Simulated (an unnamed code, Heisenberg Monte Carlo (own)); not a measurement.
# EuF2: checking a spin model with pencil and paper

Given the computed couplings of EuF2, work out by hand what they imply, and check the program's own numbers.

Main program and level: unnamed code; PBEsol with U = 6 eV on Eu f; plane-wave spin-polarised DFT, collinear, default PAW files, exchange couplings from one run's states.

Experimental background.

For EuF2, cubic fluorite (earlier literature), “Antiferromagnetic Order in the Rare Earth Halide Perovskites CsEuBr3 and CsEuCl3” (2022, arxiv:2207.14330) quotes earlier work: ordering temperature (Neel temperature) 1 K [literature value quoted for comparison].

The database entry behind the starting cell differs from later determinations by our own check (about 0.8 % short), so it need not match the best structure at ambient conditions.

In doubt: couplings from runs with rigid moments are approximate, which bears on exchange couplings and what follows from them.

### Step 1. The structure

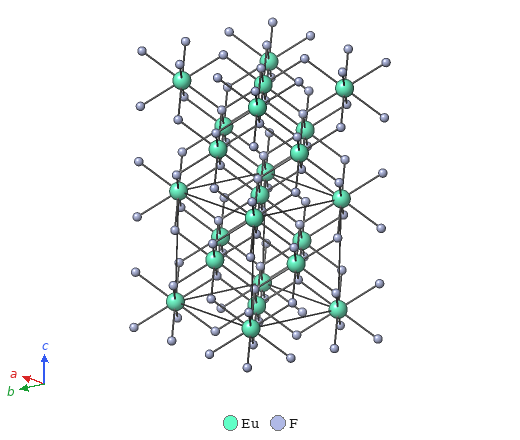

Start, viewed from a free direction; europium green, fluorine light blue. 1×1×2 cells are drawn. This picture shows the conventional cell, with its axes. Some periodic images of atoms are drawn too.

### Step 2. What the run gave

input.yaml reads:

```yaml
crystal:
  lattice:
    - [0.0, 2.898, 2.898]
    - [5.796, 0.0, 5.796]
    - [5.796, 2.898, 2.898]
  atoms:
    - { symbol: Eu, position: [0.0, 0.0, 0.0], spin: 6.8 }
    - { symbol: Eu, position: [0.0, 0.5, 0.0], spin: -6.8 }
    - { symbol: F, position: [0.25, 0.0, 0.25] }
    - { symbol: F, position: [0.25, 0.5, 0.25] }
    - { symbol: F, position: [0.75, 0.0, 0.75] }
    - { symbol: F, position: [0.75, 0.5, 0.75] }
magnetization:
  spin_polarized: true
kpoints:
  mp_grid: { grid: [10, 5, 10] }
  band_path:
    path:
      - [0.0, 0.0, 0.0]
      - [0.0, 0.5, 0.0]
      - [0.5, 1.0, 0.5]
      - [0.0, 0.0, 0.0]
      - [0.0, 0.5, 0.5]
      - [0.0, 1.0, 0.5]
      - [0.5, 1.5, 1.0]
    npoints: 11
hamiltonian:
  xc: pbesol
  hubbard: { sites: [{ species: Eu, l: f, u_eff: 6.0 }] }
scf:
  occupations: { method: fermi_dirac, width: 0.1 }
  lower_state_search: "off"
output:
  write_bands: true
  eigenstates:
    nscf_kmesh: { grid: [10, 5, 10] }
    top_band: c93
    exchange_couplings: { magnetic: [{ species: Eu }] }
checkpoint:
  read: ground.run
```

On the command line:

```bash
$ dft run input.yaml --threads 4 --pin off --max-ram 8192MiB --backend cpu --events-out ev --progress --plain --runs-dir out
```

Numbers of over 12 decimals in the logs are rounded to 6 here.

What it wrote:

```text
[...]
k-point 1 ↑: bands = [... 27 lower, 8.7536, 8.7654, 8.7729, 8.8729, 11.7328, 12.6891, 14.4330, 14.6467, ... 11 higher]
  k-point 2 ↑: bands = [... 27 lower, 8.7121, 8.7440, 8.7766, 8.8697, 12.4213, 12.9509, 14.4181, 14.6698, ... 11 higher]
  k-point 62 ↓: bands = [... 27 lower, 8.7172, 8.7172, 8.7415, 8.9521, 12.6952, 13.2354, 14.9927, 14.9999, ... 11 higher]
Occupation matrices written to <dir>
[key lines of the parts left out:]
SCF converged after 2 iterations
Magnetization: 0.0000 μB (31.0000 up, 31.0000 down)
Free energy (F): -20541.807982 eV
Fermi energy:    10.494445 eV
```

Elapsed: 10 min, on 4 threads of Arm Neoverse V1, shared host; peak memory 3.6 GiB.

This run about the antiferromagnetic state, at constrained moments, gave the couplings below. The convention is E = −Σ J_ij e_i·e_j over ordered pairs of unit vectors, so every pair counts twice and J > 0 favours parallel moments. The Eu atoms that carry the moments see the same couplings, so one of them stands for all; s is +1 for neighbours whose moment is parallel in this state and −1 for opposed ones.

```tsv
distance (Å)	neighbours z	s	J (meV)
4.10	4	+1	0.00572
4.10	8	-1	-0.0426
5.80	6	+1	-0.00416
```

Shells beyond 5.80 Å are left out: from this cut on the running sum stays, over the next shells, within 2.5 % of the sum out to 10.8 Å, so closeness to the program's value is partly built in; the exercise shows the formula.

### Step 3. The molecular field

In mean field each spin sees h = 2 J₀ m along its own direction, with J₀ = Σ z s J (the 2 comes from counting each pair twice). For classical unit spins m = coth x − 1/x with x = h/k_BT, which is x/3 for small x, so order sets in at k_BT = 2 J₀/3.

| distance (Å) | z × s × J | term (meV) | running J₀ (meV) | 2 J₀/3k_B (K) |
| --- | --- | --- | --- | --- |
| 4.10 | 4 × (+1) × (0.00572) | 0.0229 | 0.0229 | 0.177 |
| 4.10 | 8 × (-1) × (-0.0426) | 0.341 | 0.364 | 2.81 |
| 5.80 | 6 × (+1) × (-0.00416) | -0.0250 | 0.339 | 2.62 |

With k_B = 0.08617 meV/K: T = 2 × 0.3387 / (3 × 0.08617) = 2.62 K. The program, summing all shells, gives 2.61 K.

### Step 4. A check against total energies

The energy of a collinear order is −Σ z s J a spin, with the signs s of that order. Summed by program over every pair out to 10.8 Å, against the free energies of self-consistent runs at a smearing of 0.1 eV (meV a magnetic atom, above «antiferro q=(0,1/2,1/2) +−»; q in fractions of the reciprocal vectors of the smallest cell):

| typed order | from the couplings | self-consistent | largest moment (μB) |
| --- | --- | --- | --- |
| antiferro q=(0,0,1/2) +− | 0.310 | 0.0257 | 6.76 |
| ferro + | 0.669 | 0.430 | 6.76 |

### Step 5. Outcome

```
J₀ from the table                     : 0.339 meV
mean-field temperature by hand        : 2.62 K
mean-field temperature of the program : 2.61 K
```

What this shows: The table gives J₀ = 0.339 meV and a mean-field temperature of 2.62 K, 0.56 % from the program's value. Summed by distance, the neighbours at 4.10 Å support the order most, with 0.364 meV. The negative terms, 1 of 3, work against the order and lower J₀ by 0.0250 meV together. The couplings miss the energies of the other orders by up to 1105 %; leaving out the last 1 Å of pairs moves the sums by under 0.01 meV. Fluctuations lower the estimate: 1.83 K by Tyablikov, 1.89 K by Monte Carlo (own code), smoothed heat-capacity peak and 2.07 K by its susceptibility peak, against 2.61 K in mean field. Possible causes of the miss against experiment: the U used is a customary value (see the range over U); the sums over empty bands are not converged.

Caveats: The temperatures are classical; the common factor (S+1)/S = 1.3 would raise each of them and widen every miss. On simple test lattices, Monte Carlo cells of this size put the heat-capacity peak about 5 % under the transition. In sibling runs with other settings (the Hubbard U, the kind of rotation and the functional; 1 of 5 at rigid moments) the mean-field temperature, where this order stays the lowest by its couplings, runs from 2.06 to 2.68 K; it is not, or not firmly, in 2 (U = 0 and rigid moments). This exercise is set only for crystals whose listed pairs give the program's mean-field value within 4 %, so that agreement is no test of the method. Temperatures are for classical spins of fixed length. Couplings of f moments are uncertain: rigid ones can be several times the constrained ones, and both can miss. Leaving out the upper third of the empty bands moves the rigid couplings of this run by 22 % of the largest, so the sums are far from converged. The cell is a database entry; whether it is the phase that this substance takes at low temperature was not checked, so the results belong to this structure alone. Left out of this account: 1 finished coupling run of this series (step bands), which gave couplings out of scale with the energies of the orders (rigid moments, up to 51.0 K in mean field); the ranges given do not cover them. Left out of this account: 1 Monte Carlo run that failed a check (kept pairs that miss the full mean field or do not join the spins in all directions, a cold end out of equilibrium, or a doubtful anisotropy). The program's own search for lower states was off in the run that this rests on. The 4f shell is half filled, so it carries no orbital moment to first order.

Comparison with the measured values:

```
                quantity  measured  mean field, by hand      Tyablikov  Monte Carlo (own code), smoothed heat-capacity peak  its susceptibility peak
ordering temperature (K)         1       2.6 (+162.1 %)  1.8 (+82.6 %)                                        1.9 (+89.4 %)           2.1 (+107.2 %)
```

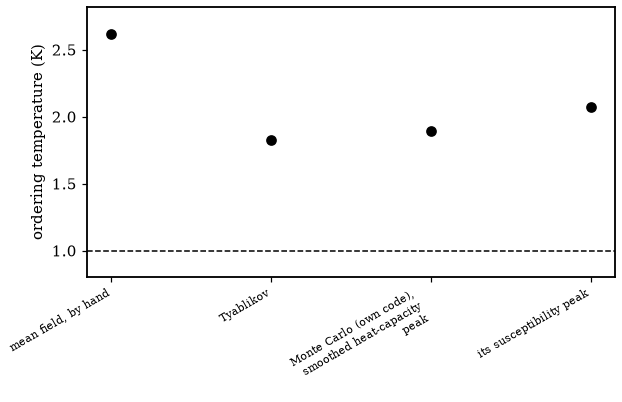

The ordering temperature by level; the dashed line is the measured value.

Measured values from arxiv:2207.14330 (2022).

**Verdict.** For the ordering temperature, of the levels listed nearest comes Tyablikov (+82.6 %) and farthest mean field, by hand (+162.1 %). No cell relaxation is part of this session. Limits of convergence are named above.

[Logs and program files are shortened in this print: banners, set-up blocks, solver, clock and traceback lines can be left out without a mark of their own.]

[Logs are printed without paths, hosts, clocks, repeated set-up lines and the standing remarks that a program may print on its own settings, such as how far it seeks lower states.]

[Hosts, paths, dates, database ids (printed as entryN), source tags and the programs' standing remarks are cut or masked in the printed files.]

[Where a cell is said to come from a database of computed structures, the database is the Materials Project.]
